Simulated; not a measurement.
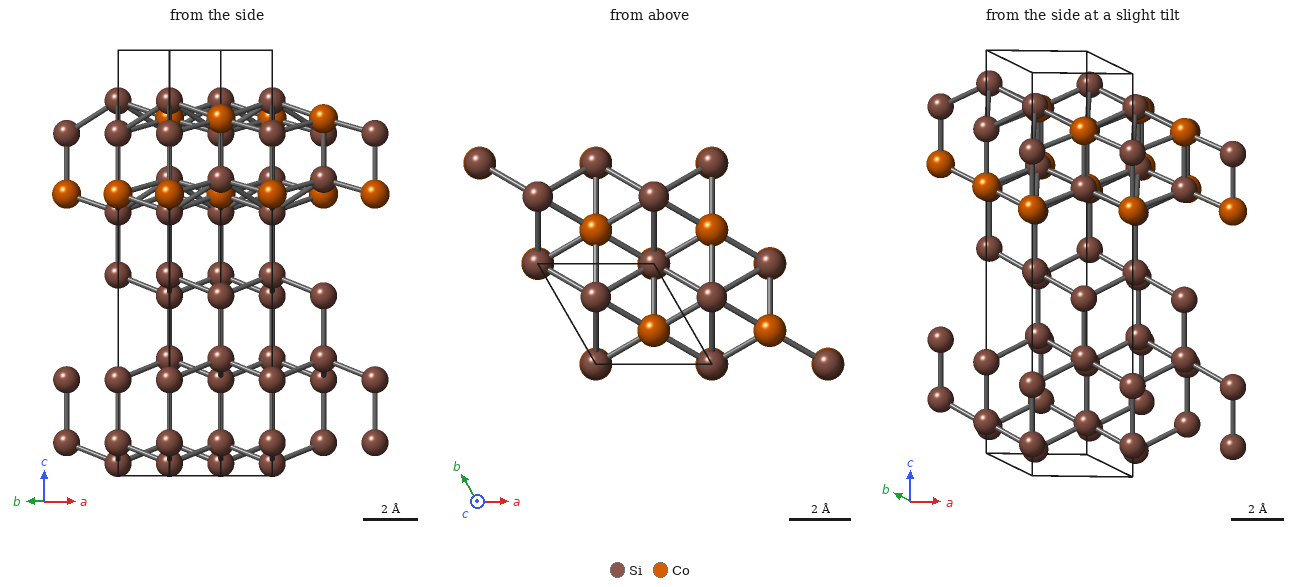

A ball-and-stick picture of a periodic stack of two materials, seen from the side, from above and from the side at a slight tilt; the box is the simulation cell in a reduced setting, and 2×2 cells are drawn in the plane (a layer on the cell's face shows at both ends).

**Identify both sides of the interface and their planes.**

Si (1 1 1) (Fd-3m, 6 atoms) and CoSi2 (1 1 1) (Fm-3m, 6 atoms).

**Give the in-plane cell and the period of the stack.**

The in-plane vectors are 3.87 and 3.87 Å long, those of Si, to which CoSi2 is strained; the stack repeats after 16.0 Å.

The atoms and the stacking vector were relaxed with the program, DFT PBE, scalar-relativistic, plane waves, PAW, the in-plane cell held. The two parents, named as they started, are listed structures, not always the stable forms, and thin layers can change their stacking on relaxation.

Run time: the PBE cell relaxation behind this (12 atoms in its input) took 82 s (wall time) on 4 threads of Arm Neoverse V2, with a peak memory of 0.8 GiB. The host was shared, so the time is rough. The program was a development build.
